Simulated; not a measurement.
# Formation energy and levels of the substitutional impurity As_Al in Al2O3 (R-3c)

Wanted: the transition levels of a substitutional impurity in Al2O3 (R-3c), from a cell of 80 host atoms with 1 Al taken out and 1 As put in.

Calculated with an electronic-structure code; place-levels on PBEsol runs: charge-transition levels and formation energies with image-charge correction and potential alignment at the atomic sites; PAW set soft_1.

Experimental background.

“Multi-petahertz electron interference in Cr:Al2O3 solid-state material” (2018, pmc:5906618) quotes from earlier work for Al2O3, alpha (corundum) (high-purity reference sample): band gap (optical band gap of host from absorption) 8.7 eV [literature value quoted for a high-purity sample; optical absorption edge, temperature …].

This is a report of a sequence of runs, with most program output left out.

### 1. Set-up

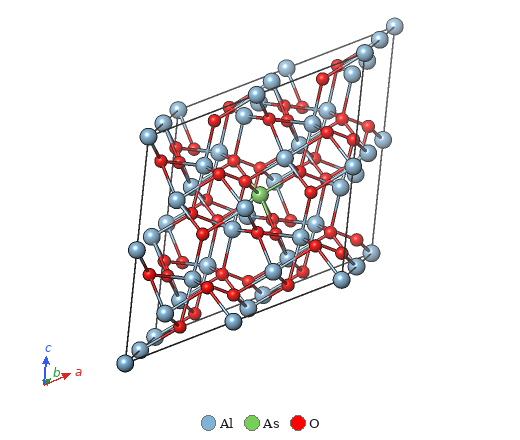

Start, viewed slightly off an axis; aluminium light blue, arsenic green, oxygen red. Bonds to atoms that aren't drawn are left out. Some periodic images of atoms are drawn too.

The cell holds 80 atoms: 31 Al, 1 As and 48 O. Its edges and angles: a = 10.278 Å, b = 10.278 Å, c = 10.278 Å, α = 55.3°, β = 55.3°, γ = 55.3°. It derives from Al2O3 (space group R-3c). Nearest the centre at fractional (0.426, 0.426, 0.426): As2 at 0.00 Å, O49 at 1.86 Å, O20 at 1.86 Å, O26 at 1.86 Å, O47 at 1.97 Å, O25 at 1.97 Å, O18 at 1.97 Å, Al1 at 2.66 Å.

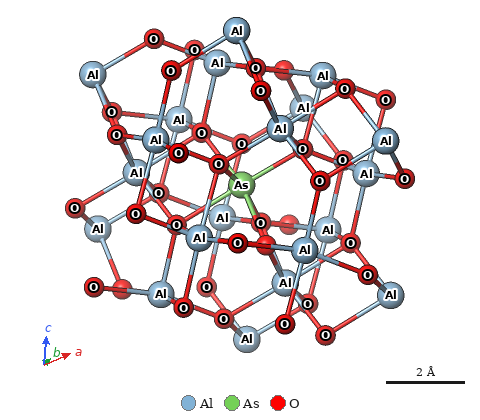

The atoms within 5 Å of the centre.

Known beforehand: the electronic dielectric constant, (3.29, 3.29, 3.26), and the static one, (9.66, 9.66, 11.75), from a response run on this crystal (DFPT, PBEsol) at that run's own cell.

The cell's shortest repeat is 9.5 Å.

### 2. What was run first

A transition level is the Fermi level at which two charge states cost the same, so each charge needs its own total energy, at its own relaxed structure.

Each atom starts 0.05 Å or so off its site in a random direction: a symmetric start keeps its symmetry, and would miss off-centre moves and Jahn–Teller distortions. Forces are taken at one point at (¼, ¼, ¼). The cell holds 1 electron more than the neutral one, with a uniform background that keeps it neutral on the whole. The electron count is odd, so at least one spin is unpaired; this run locks the moment at 1 μB.

The sampling was tested on the host first: at the k-points planned (1x1x1 shifted 0.25 0.25 0.25) its energy lies 0.004 eV an atom from the dense-mesh value, under the bound of 0.02 eV set for this test; that bounds the host's error, not the defect's.

One of the inputs; charge, spin and start change from state to state.

Input file qm1_M1.relax/input.yaml:

```yaml
crystal:
  lattice:
    - [4.77330533, 2.75586912, 8.67524507]
    - [-4.77330533, 2.75586912, 8.67524507]
    - [0.0, -5.51173823, 8.67524507]
  atoms:
    - { symbol: Al, position: [0.3239766, 0.3239766, 0.3239766] }
    - { symbol: As, position: [0.4260234, 0.4260234, 0.4260234] }
[... 8 atom lines left out ...]
    - { symbol: Al, position: [0.3239766, 0.3239766, 0.8239766] }
[... 4 atom lines left out ...]
    - { symbol: O, position: [0.47208415, 0.125, 0.77791585] }
[... 1 atom line left out ...]
    - { symbol: O, position: [0.375, 0.22208415, 0.52791585] }
[... 1 atom line left out ...]
    - { symbol: O, position: [0.27791585, 0.47208415, 0.625] }
    - { symbol: Al, position: [0.3239766, 0.8239766, 0.3239766] }
[... 3 atom lines left out ...]
    - { symbol: O, position: [0.22208415, 0.52791585, 0.375] }
    - { symbol: O, position: [0.47208415, 0.625, 0.27791585] }
[... 2 atom lines left out ...]
    - { symbol: O, position: [0.125, 0.77791585, 0.47208415] }
[... 3 atom lines left out ...]
    - { symbol: Al, position: [0.0739766, 0.5739766, 0.5739766] }
[... 4 atom lines left out ...]
    - { symbol: O, position: [0.375, 0.72208415, 0.52791585] }
[... 2 atom lines left out ...]
    - { symbol: Al, position: [0.8239766, 0.3239766, 0.3239766] }
[... 5 atom lines left out ...]
    - { symbol: O, position: [0.52791585, 0.375, 0.22208415] }
[... 1 atom line left out ...]
    - { symbol: O, position: [0.625, 0.27791585, 0.47208415] }
    - { symbol: O, position: [0.77791585, 0.47208415, 0.125] }
[... 2 atom lines left out ...]
    - { symbol: Al, position: [0.5739766, 0.0739766, 0.5739766] }
[... 3 atom lines left out ...]
    - { symbol: O, position: [0.52791585, 0.375, 0.72208415] }
[... 5 atom lines left out ...]
    - { symbol: Al, position: [0.5739766, 0.5739766, 0.0739766] }
[... 1 atom line left out ...]
    - { symbol: O, position: [0.72208415, 0.52791585, 0.375] }
[... 14 atom lines left out ...]
    - { symbol: O, position: [0.77791585, 0.97208415, 0.625] }
  host:
    repeats: [2, 2, 2]
    atoms:
      - { symbol: Al, position: [0.6479532, 0.6479532, 0.6479532] }
      - { symbol: Al, position: [0.8520468, 0.8520468, 0.8520468] }
      # ... 8 more atoms of the perfect host
total_charge: -1
basis:
  ecutwfc: 420
  xc_grid: 2
hamiltonian:
  xc: pbesol
  pseudopotentials: { kind: paw, paw: { folder: soft_1 }, xc_functional: pbe }
kpoints:
  mp_grid: { grid: [1, 1, 1], shift: [0.25, 0.25, 0.25] }
magnetization:
  spin_polarized: true
  initial_magnetization: 1
  spin_locking: { lock_magnetization: hard }
scf:
  occupations: { method: fixed }
  max_iter: 100
output:
  forces: true
  charged_corrections:
    epsilon: [3.29, 3.29, 3.26]
    static_epsilon: [9.66, 9.66, 11.75]
    defect_position: [0.426023, 0.426023, 0.426023]
relax:
  f_tol: 0.02
  max_steps: 80
  random_displacement: { amplitude: 0.05, seed: 3126 }
checkpoint:
  write: "../qm1_M1.relax.run"
  compress: false
  write_wavefunctions: true
  write_every: 100000
```

Started as:

```bash
$ dft run input.yaml --threads 4 --pin off --max-ram 7536MiB --backend cpu --events-out ev --progress --plain --runs-dir out
```

Defect states can disperse in a cell of this size, so the energy is taken again at a 2×2×2 shifted mesh, on the relaxed structure.

The run of this state that the levels use, under PBEsol:

Input file qm1_M1.point/input.yaml:

```yaml
crystal:
  checkpoint: "../qm1_M1.relax.run"
  host: checkpoint
total_charge: -1
basis:
  ecutwfc: 420
  xc_grid: 2
hamiltonian:
  xc: pbesol
  pseudopotentials: { kind: paw, paw: { folder: soft_1 }, xc_functional: pbe }
kpoints:
  mp_grid: { grid: [2, 2, 2], shift: [0.5, 0.5, 0.5] }
magnetization:
  spin_polarized: true
  initial_magnetization: 1
  spin_locking: { lock_magnetization: hard }
scf:
  occupations: { method: fermi_dirac, width: 0.01 }
  max_iter: 100
output:
  forces: true
  eigenvalues: true
  charged_corrections:
    epsilon: [3.29, 3.29, 3.26]
    static_epsilon: [9.66, 9.66, 11.75]
    defect_position: [0.426023, 0.426023, 0.426023]
  eigenstates: { localisation: true }
  populations: true
  efg: {}
  band_densities: [{ bands: [v1, v1] }, { bands: [c1, c1] }]
  write_density: true
  write_potential: true
  volumetric_format: npy
checkpoint:
  read: "../qm1_M1.relax.run"
  write: "../qm1_M1.point.run"
  compress: false
  write_wavefunctions: false
  write_every: 100000
```

Relaxations under PBEsol at one point at (¼, ¼, ¼); times on 4 threads of Arm Neoverse V1, shared host:

| charge | moment (μB) | occupations | outcome | steps | largest displacement against the far atoms (Å) | time |
| --- | --- | --- | --- | --- | --- | --- |
| −1 | 1 | fixed | converged | 9 | 0.61 | 2.7 min |
| 0 | 0 | fixed | converged | 5 | 0.21 | 48 s |
| +1 | 1 | fixed | converged | 5 | 0.09 | 94 s |
| +2 | 0 | fixed | converged | 7 | 0.13 | 61 s |

Single points under PBEsol at a 2×2×2 shifted mesh; times on 4 threads of Arm Neoverse V1, shared host:

| charge | moment (μB) | occupations | outcome | time |
| --- | --- | --- | --- | --- |
| −1 | 1 | fermi-dirac | converged | 2.5 min |
| 0 | 0 | fermi-dirac | converged | 69 s |
| +1 | 1 | fermi-dirac | converged | 2.4 min |
| +2 | 0 | fermi-dirac | converged | 34 s |

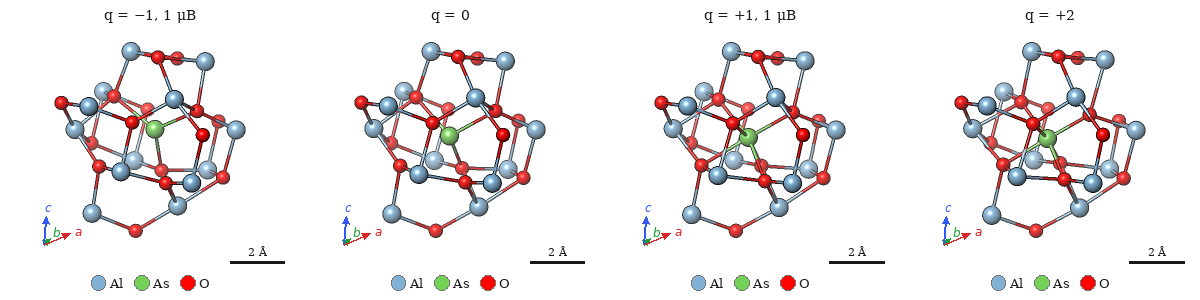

The structures near the centre after relaxation with PBEsol, by charge.

Distances (Å) from As2 to the nearest atoms after relaxation with PBEsol:

| charge | moment (μB) | 1. | 2. | 3. | 4. | 5. | 6. |
| --- | --- | --- | --- | --- | --- | --- | --- |
| −1 | 1 | O 1.98 | O 1.98 | O 1.98 | O 2.57 | O 2.57 | O 2.57 |
| 0 | 0 | O 2.02 | O 2.02 | O 2.02 | O 2.15 | O 2.15 | O 2.15 |
| +1 | 1 | O 1.93 | O 1.93 | O 1.93 | O 2.03 | O 2.03 | O 2.03 |
| +2 | 0 | O 1.81 | O 1.81 | O 1.81 | O 1.90 | O 1.90 | O 1.90 |

### 3. place-levels, PBEsol

A charged cell interacts with its images and the background, and its potential has another zero than the host's. place-levels removes the first by a point-charge model, screened by the static dielectric constant since the ions have relaxed around the charge, and the second by comparing potentials at atoms far from the defect.

The host is a run of the defect-free crystal in the same cutoffs, grids and k-points, so that basis and sampling errors cancel in part in the differences. The host is run in a cell of 10 atoms on a matching mesh. Its band edges are searched through the zone by a band path, so the gap is smaller than, or equal to, that on the mesh. Chemical potentials are energies per atom of Al (fcc) and As (grey arsenic (A7)), run with the same functional and cutoff.

Input file levels.point.yaml:

```yaml
host:
  run: host.point.run
states: [qm1_M1.point.run, q0.point.run, qp1_M1.point.run, qp2.point.run]
geometry_from:
  qm1_M1.point.run: qm1_M1.relax.run
  q0.point.run: q0.relax.run
  qp1_M1.point.run: qp1_M1.relax.run
  qp2.point.run: qp2.relax.run
  host.point.run: host.relax.run
chemical_potentials:
  Al:
    energy: -524.554572
    dataset: <sha256 of the dataset>
  As:
    energy: -4813.029612
    dataset: "<sha256 of the dataset>"
epsilon: [3.29, 3.29, 3.26]
static_epsilon: [9.66, 9.66, 11.75]
vertical:
  - { from: qm1_M1.point.run, to: qm1_M1.point_neutral.run }
  - { from: qp1_M1.point.run, to: qp1_M1.point_neutral.run }
  - { from: qp2.point.run, to: qp2.point_neutral.run }
```

Started as:

```bash
$ dft place-levels levels.point.yaml -- --threads 4 --pin off --max-ram 7536MiB
```

Elapsed: 0.48 s, on 4 threads of Arm Neoverse V1, shared host.

Levels between the charges placed, in eV above the valence top:

|  | gap (eV) | (+2/+1) | (+1/0) | (0/−1) |
| --- | --- | --- | --- | --- |
| PBEsol | 6.04 | 2.47 | 2.24 | 5.16 |

Corrections by state:

| charge | moment (μB) | image terms and alignment (eV) | band filling (eV) | ε used | over the lowest of its charge, as the program ranks them, band filling apart (eV) |
| --- | --- | --- | --- | --- | --- |
| +2 | 0.0 | 1.244 | - | principal values (9.66, 9.66, 11.75) | 0.000 |
| +1 | 1.0 | 0.404 | - | principal values (9.66, 9.66, 11.75) | 0.000 |
| 0 | 0.0 | 0.000 | - | - | 0.000 |
| −1 | 1.0 | 0.062 | - | principal values (9.66, 9.66, 11.75) | 0.000 |

The charged structures listed were also run neutral, and place-levels reads from each pair, by the potential or the spins, how wide the charge is by which they differ; that can be the carrier of either run.

| charge | rms radius (Å) | spread where it is widest against the cell (Å) | wide from (Å) | reading |
| --- | --- | --- | --- | --- |
| +2 | 2.3 | 1.35 | 1.36 | narrow |
| +1 | 2.1 | 1.19 | 1.36 | narrow |
| −1 | 1.5 | 0.89 | 1.36 | narrow |

The neutral runs of these pairs need not share the spin of the lowest neutral state, and very wide values only mean spread over the cell.

From the program's caveats on the states, each cut to its opening words:

- charge +2: it parts from the run that its charge is read beside by 2 carriers, of which the mean alone is read, by its potential at epsilon [3.29, 3.29, 3.26], taken for [...]
- charge +2: its displacements don't fall off away from the defect: farther atoms stand 0.013 Å off the host's places
- charge −1 (1 μB): its alignment with the host at atomic sites is doubtful: the mean over the far sites moves by -0.0819 eV from their farther parts to their nearer, more than [...]
- charge −1 (1 μB): its displacements don't fall off away from the defect: farther atoms stand 0.016 Å off the host's places

The host's formation energy from the elements is -3.093 eV per atom; it sets how far the chemical potentials can move.

Limit set by the element alone; other compounds of these elements are not counted. Chemical potentials from the elements' reference states: Al 0.00 eV, O -5.15 eV, As 0.00 eV. Formation energy by charge state (Al-rich; gap 6.04 eV):

| charge | at valence top (eV) | at conduction bottom (eV) | correction included (eV) |
| --- | --- | --- | --- |
| +2 | 2.33 | 14.41 | 1.24 |
| +1 | 4.80 | 10.84 | 0.40 |
| 0 | 7.04 | 7.04 | 0.00 |
| −1 | 12.19 | 6.16 | 0.06 |

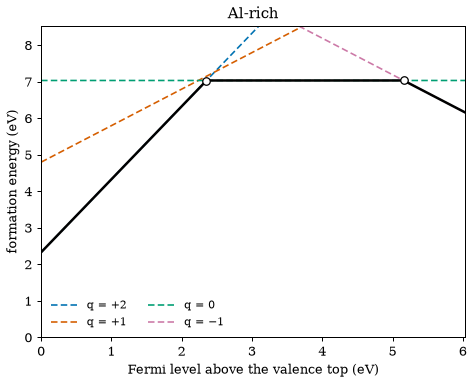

Formation energy against Fermi level; the thick line follows the lowest charge state and circles mark the transition levels.

Limit set by the element alone; other compounds of these elements are not counted. Chemical potentials from the elements' reference states: O 0.00 eV, Al -7.73 eV, As 0.00 eV. Formation energy by charge state (O-rich; gap 6.04 eV):

| charge | at valence top (eV) | at conduction bottom (eV) | correction included (eV) |
| --- | --- | --- | --- |
| +2 | -5.40 | 6.67 | 1.24 |
| +1 | -2.93 | 3.10 | 0.40 |
| 0 | -0.70 | -0.70 | 0.00 |
| −1 | 4.46 | -1.58 | 0.06 |

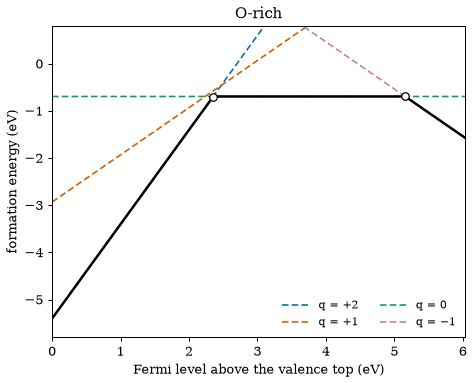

Formation energy against Fermi level; the thick line follows the lowest charge state and circles mark the transition levels.

### 4. The same at the relaxations' own k-points

The relaxations' own energies give the levels at their sampling, for comparison.

Input file levels.relax_mesh.yaml:

```yaml
host:
  run: host.relax.run
states: [qm1_M1.relax.run, q0.relax.run, qp1_M1.relax.run, qp2.relax.run]
chemical_potentials:
  Al:
    energy: -524.554572
    dataset: <sha256 of the dataset>
  As:
    energy: -4813.029612
    dataset: "<sha256 of the dataset>"
```

Started as:

```bash
$ dft place-levels levels.relax_mesh.yaml -- --threads 4 --pin off --max-ram 7536MiB
```

It took 0.15 s on 4 threads.

Levels between neighbouring charges, in eV above the valence top:

|  | gap (eV) | (+2/+1) | (+1/0) | (0/−1) |
| --- | --- | --- | --- | --- |
| one point at (¼, ¼, ¼) | 6.04 | 2.43 | 2.18 | 5.10 |
| a 2×2×2 shifted mesh | 6.04 | 2.47 | 2.24 | 5.16 |

Going from one point at (¼, ¼, ¼) to a 2×2×2 shifted mesh moves the levels that carry no band-filling term by up to 0.06 eV and formation energies against the elements by up to 0.12 eV.

### 5. Summary of results

```json
{
  "gap of the host": "6.04 eV (PBEsol)",
  "level (plus 2/plus 1)": "2.47 eV above the valence top, not a change between lowest states",
  "level (plus 1/0)": "2.24 eV above the valence top, not a change between lowest states",
  "level (0/minus 1)": "5.16 eV above the valence top",
  "level (plus 2/0)": "2.35 eV above the valence top",
  "lowest of the charges placed, just above the valence top (0.02 eV)": "+2",
  "lowest of the charges placed, just below the conduction bottom (0.02 eV)": "−1",
  "lowest formation energy at mid-gap of the charges run, Al-rich": "7.04 eV",
  "lowest formation energy at mid-gap of the charges run, O-rich": "-0.70 eV"
}
```

Of the charges placed (−1, 0, +1 and +2), the lowest changes at 2.35 eV (+2/0) and 5.16 eV (0/−1) above the valence top, in a gap of 6.04 eV. (+2/0) passes over charge +1, which lies 0.12 eV above the two there; a lower structure or spin state of it, if missed, would change that. Charges above +2 and below −1 were not placed, so these runs say nothing of levels that involve them. States placed: +2 at 0 μB; +1 at 1 μB; 0 at 0 μB; −1 at 1 μB. Other spin states or structures, where not listed, weren't placed. As is taken at its element; compounds, which aren't counted here, bound the chemical potentials and would shift these formation energies. The lowest formation energy (O-rich) is negative across the gap, so the defect would form by itself: these chemical potentials lie beyond what competing compounds allow, or the host is unstable against it. Going from one point at (¼, ¼, ¼) to a 2×2×2 shifted mesh moves the levels that carry no band-filling term by up to 0.06 eV and formation energies against the elements by up to 0.12 eV. The program doubts the alignment of potentials for at least one state, a sign that the cell is small. Keep in mind: PBEsol makes the gap too small and tends to spread out bound carriers; where a gas molecule sets a chemical potential or the host's formation energy, its binding is uncorrected.

Computed beside measured:

```
                                                                                                 quantity  measured           PBEsol
band gap (least gap of the host; the measured gap is an optical one, which needn't be the least gap) (eV)       8.7  6.04 (-2.66 eV)
```

Measured values from pmc:5906618 (2018).

**Verdict.** The band gap is off by -2.66 eV: a clear miss. Local and semilocal functionals usually give gaps below the measured ones. An optical gap can lie under the band gap by the exciton's binding. Zero-point and thermal motion shift the measured gap.

[Logs are printed without paths, hosts, clocks, repeated set-up lines and the standing remarks that a program may print on its own settings, such as how far it seeks lower states.]

[Hosts, paths, dates, database ids (printed as entryN), source tags and the programs' standing remarks are cut or masked in the printed files.]

[Where a table of states has a column of steps, it counts the stored structures, which are thinned; the runs took as many ionic steps or more.]

[A defect's name tells the site on which it was built; relaxed atoms can leave that site.]

[For some hosts the program warned that the k-mesh of the response run may be too coarse for force constants and the static dielectric constant; such warnings are not shown here.]
